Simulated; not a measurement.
## Single-point calculation, with input and output: Mg₂C₃

- system: Mg₂C₃ (10 atoms in the cell)
- method: DFT PBEsol, scalar-relativistic, plane waves, PAW, no spin polarisation

The structure derives from an entry of the Crystallography Open Database. It belongs to a series of runs on one base structure; here: band edges sought over the zone.

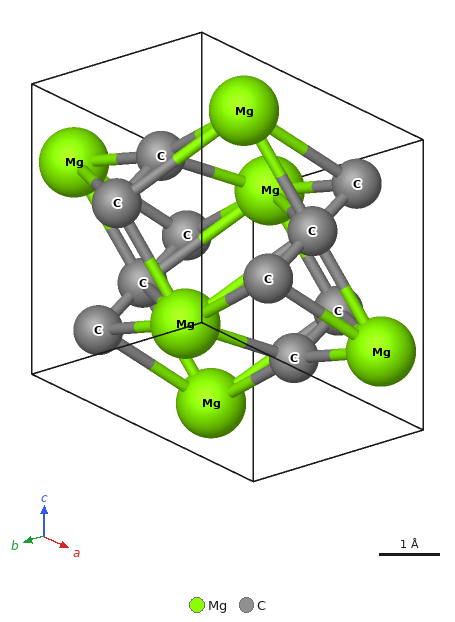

The input geometry (ball-and-stick view of the cell of the calculation, seen at an oblique angle). An atom can appear more than once, as a periodic image.

## Summary

```tsv
quantity	value
outcome	converged
space group (tolerance 0.01 Å)	C2/m (12)
electrons treated	64
free energy	−9126.2016 eV
Fermi energy	9.165 eV
gap on the k-point mesh	1.69 eV
gap on the band path	1.68 eV
pressure	0.00 GPa
largest force (length of the vector)	0.001 eV/Å
hardware	1 thread of AMD EPYC (Zen 5), 16 GiB of memory available, shared host
wall time	21 s
peak memory	0.56 GiB
```

## Input file
```yaml
crystal:
  lattice:
    - [4.7971871868, 0.0, 0.0]
    - [0.0, 4.6547902797, 0.0]
    - [-1.2067652674, 0.0, 4.8298767]
  atoms:
    - { symbol: Mg, position: [0.3092596773, 0.5, 0.199633676] }
    - { symbol: Mg, position: [0.6907403227, 0.5, 0.800366324] }
    - { symbol: Mg, position: [0.8092596773, 0.0, 0.199633676] }
    - { symbol: Mg, position: [0.1907403227, 0.0, 0.800366324] }
    - { symbol: C, position: [0.8002581465, 0.5, 0.2628019536] }
    - { symbol: C, position: [0.1997418535, 0.5, 0.7371980464] }
    - { symbol: C, position: [0.0, 0.5, 0.5] }
    - { symbol: C, position: [0.3002581465, 0.0, 0.2628019536] }
    - { symbol: C, position: [0.6997418535, 0.0, 0.7371980464] }
    - { symbol: C, position: [0.5, 0.0, 0.5] }
basis:
  ecutwfc: 420
kpoints:
  mp_grid: { grid: [6, 6, 6] }
  band_path: { path: [VBM, CBM], npoints: 2 }
hamiltonian:
  xc: pbesol
scf:
  occupations: { method: gaussian, width: 0.02 }
output:
  forces: true
  stress: true
  eigenvalues: true
checkpoint:
  read: start.run
  write: ck
  compress: false
  write_wavefunctions: false
  write_every: 100000
```

Run as:
```bash
dft run input.yaml --threads 1 --pin off --max-ram 2560MiB --backend cpu --events-out ev --progress --plain --runs-dir out
```

## Output
```
Engine: dft, x86_64-unknown-linux-gnu
Pseudopotentials: kind: paw
Pseudopotential: Mg, paw, valence charge 10, recommended cutoff 420 eV (normal), Mg.paw
Pseudopotential: C, paw, valence charge 4, recommended cutoff 420 eV (normal), C.paw
Functional definition: PBEsol
  exchange = pbesol_x
  correlation = pbesol_c
Crystal: 10 atoms, lattice volume = 107.851 Å³
Basis set: ecut = 420 eV, 2109 PW (Γ), exchange–correlation on 72×64×72 points (8 copies of the dense FFT grid, shifted against one another)
Bands: 42, of which v1, the nominal top of the filled ones, is band 32 counted from 1 (31 counted from 0)
Symmetry: 8 space group operations
Space group: C2/m (ITA 12), of the structure as read, at distance tolerance 4.8e-5 Å
k-points: 80 of 216
Non-local potential: Mg, projectors of the file, l = 0: 3, l = 1: 2, l = 2: 1
Non-local potential: C, projectors of the file, l = 0: 2, l = 1: 2, l = 2: 1
PAW form: soft (Blöchl's): semilocal exchange-correlation on the pseudo side does not see the compensation charge
PAW frozen core: Mg, regenerated for the run's functional, and the local potential with it (the file was generated under x = pbe(κ = 0.804, μ = 0.2195149727645171), c = pbe(β = 0.06672455060314922))
PAW frozen core: C, regenerated for the run's functional, and the local potential with it (the file was generated under x = pbe(κ = 0.804, μ = 0.2195149727645171), c = pbe(β = 0.06672455060314922))
PAW one-centre angular grid: Mg, 110 points (default); XC on 64 Gauss nodes
PAW one-centre angular grid: C, 110 points (default); XC on 64 Gauss nodes
Initial density: read from a saved state, or passed on in memory by an earlier SCF of this step, an earlier step, the calling program or the single point that the run made first
Stability of the state it starts from, as read at its close in the unpolarized treatment: not read negative (Ritz values of 1 − χ₀K, real part plus size of imaginary part, from 1.1 to 1.9, by its mixing steps under the symmetry group of the SCF that read it)
Initial wavefunctions: pseudopotential atomic-orbital guess
Functional: x = pbesol(κ = 0.804, μ = 0.12345679012345678), c = pbesol(β = 0.046)
iter 1 solved again at ethr=1.06e-8 eV; its pass at ethr=3.10e-3 eV (dr2=6.80e-6 eV) is discarded
SCF iter   1: F=—  HF=-9126.201595 eV  |F-HF|=—  |Δ(HF+E_count)|=         —  Δρ=7.04e-6  dr2=2.88e-8  ethr=1.06e-8  ⟨swp⟩=4.3  Hψ=25170  notcnv=0
preconditioner: auto → Resta (q_TF=auto, 2.501 Å⁻¹)  ε∞=4.1  [insulator: Δε(μ)=1.687 eV  Ē_g=11.525 eV  σ=0.020 eV  W_gap=1.00  n_scr=26 (ndim 8)  ℏωp=20.2 eV  f_vac=0.000  D(μ)=0.00/eV (n_scr^D=0)  ε∞_Penn≈4.1]
SCF iter   2: F=-9126.201595 eV  HF=-9126.201595 eV  |F-HF|=1.41e-9  |Δ(HF+E_count)|=   1.77e-7  Δρ=3.38e-6  dr2=7.28e-9  ethr=4.50e-11  ⟨swp⟩=7.3  Hψ=13124  notcnv=0
SCF 1 converged in 2 iterations: F = -9126.201595 eV  dr2 = 7.28e-9
  greatest PAW one-centre occupation: 1.000 electrons in one spin orbital (limit 2), on the Mg atom at site 3 (counted from 0), in its partial waves of l = 0
NSCF: frozen V_eff on 80 k-points
NSCF: frozen V_eff on 80 k-points
NSCF: frozen V_eff on 80 k-points
NSCF: frozen V_eff on 80 k-points
NSCF: frozen V_eff on 80 k-points
NSCF: frozen V_eff on 73 k-points
NSCF: frozen V_eff on 10 k-points
NSCF: frozen V_eff on 53 k-points
NSCF: frozen V_eff on 25 k-points
NSCF: frozen V_eff on 33 k-points
NSCF: frozen V_eff on 17 k-points
NSCF: frozen V_eff on 13 k-points
NSCF: frozen V_eff on 5 k-points
NSCF: frozen V_eff on 13 k-points
NSCF: frozen V_eff on 3 k-points
SCF converged after 2 iterations
Free energy (F): -9126.201595 eV
Harris-Foulkes:  -9126.201595 eV  (|F-HF|=1.41e-9)
Internal energy: -9126.201595 eV  (E = F + TS)
E sigma→0 (E₀):  -9126.201595 eV
Fermi energy:    9.165413 eV
--- Per-component energies (eV) ---
  E_band       = -1268.038239
  E_kinetic    = 842.366141
  E_local      = -6453.270971  (includes V_loc(G=0)·N_el)
  E_nonlocal   = 547.293190
  E_hartree    = 2223.755063
  E_xc         = -403.251305
  E_vxc        = -507.810605  (∫ρ·V_xc dr)
  E_paw        = -1694.729333  (= ΣΔE_a)
  E_vpaw       = -144.124615  (= ΣTr[D̂ρ^β])
  E_aug_tail   = 0.000059  (compensation charges beyond the density's cutoff)
  E_ewald      = -4188.726491
  E_core_change = 0.362052  (= ΣΔE_core)
  E_smearing   = -0.000000  (= −TS)
  E_closure    = 0.000000  (closes the sum)
  Σ components = -9126.201595   (vs F -9126.201595, Δ=0.00e0)
--- Forces (eV/Å), atoms counted from 1 ---
  atom   1  Mg    -0.00058609     0.00000000     0.00046436
  atom   2  Mg     0.00058609     0.00000000    -0.00046436
  atom   3  Mg    -0.00058609     0.00000000     0.00046436
  atom   4  Mg     0.00058609     0.00000000    -0.00046436
  atom   5  C      0.00012168     0.00000000     0.00096415
  atom   6  C     -0.00012168     0.00000000    -0.00096415
  atom   7  C     -0.00000000    -0.00000000    -0.00000000
  atom   8  C      0.00012168     0.00000000     0.00096415
  atom   9  C     -0.00012168     0.00000000    -0.00096415
  atom  10  C      0.00000000     0.00000000     0.00000000
  max |Σ_I F_I| component: 3.12e-17 eV/Å
--- Stress (GPa, compression-positive) ---
        0.001404       0.000000      -0.000218
        0.000000      -0.002465       0.000000
       -0.000220       0.000000      -0.007408
  P = ⅓ Tr σ = -0.0028 GPa (-0.028 kbar)
--- Band table (eV; the first three rows and the last of 80) ---
  k-point 0: bands = ["-66.4357", "-66.4324", "-66.4321", "-66.4309", "-33.4210", "-33.4093", "-33.4005", "-33.3912", "-33.3909", "-33.3802", "-33.3737", "-33.3724", "-33.3657", "-33.3589", "-33.3502", "-33.3442", "-7.7116", "-6.4957", "-3.7398", "-3.5556", "0.8514", "1.9806", "2.4615", "2.9142", "4.2026", "4.5821", "4.9583", "5.3762", "5.9226", "6.8272", "7.1322", "7.6097", "10.0089", "10.3330", "11.4381", "11.7801", "11.8597", "12.3955", "13.8347", "15.8780", "15.9631", "16.6244"]
  k-point 1: bands = ["-66.4355", "-66.4325", "-66.4319", "-66.4311", "-33.4194", "-33.4092", "-33.4025", "-33.3928", "-33.3890", "-33.3793", "-33.3741", "-33.3720", "-33.3663", "-33.3591", "-33.3506", "-33.3440", "-7.6724", "-6.4928", "-3.8824", "-3.5471", "1.0818", "2.0626", "2.3223", "3.0064", "4.1559", "4.4978", "4.9089", "5.1866", "6.0770", "6.5403", "6.9699", "7.7748", "10.1337", "10.8935", "11.3115", "11.6432", "12.2278", "12.5049", "14.4499", "15.3940", "15.8104", "16.5862"]
  k-point 2: bands = ["-66.4351", "-66.4327", "-66.4317", "-66.4314", "-33.4154", "-33.4088", "-33.4055", "-33.3970", "-33.3852", "-33.3778", "-33.3753", "-33.3712", "-33.3677", "-33.3594", "-33.3514", "-33.3437", "-7.5889", "-6.4871", "-4.1521", "-3.5298", "1.5726", "2.1094", "2.2542", "3.1351", "4.0708", "4.3944", "4.7702", "4.8200", "5.7018", "6.2389", "7.2311", "8.1274", "10.1261", "11.2532", "11.9121", "11.9266", "12.5907", "12.7596", "14.4684", "15.0978", "15.5404", "16.0133"]
  k-point 79: bands = ["-66.4328", "-66.4328", "-66.4326", "-66.4326", "-33.4124", "-33.4124", "-33.4089", "-33.4089", "-33.3799", "-33.3799", "-33.3709", "-33.3709", "-33.3545", "-33.3545", "-33.3531", "-33.3531", "-6.9672", "-6.9672", "-3.7343", "-3.7343", "1.0531", "1.0531", "1.9020", "1.9020", "4.2428", "4.2428", "5.1874", "5.1874", "7.0264", "7.0264", "8.0841", "8.0841", "10.4797", "10.4797", "12.1615", "12.1615", "14.1192", "14.1192", "14.9840", "14.9840", "15.6024", "15.6024"]
```

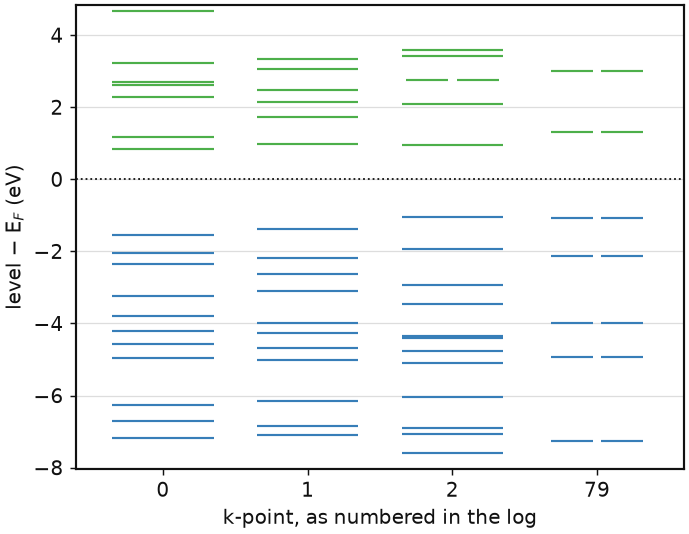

Kohn–Sham levels near the Fermi level (dotted) at the few k-points that the log prints; levels within 0.02 eV of each other stand side by side. Among these points the highest filled and lowest empty levels are 1.88 eV apart; the gap on the full mesh, 1.69 eV, has an edge at a point that isn't printed.
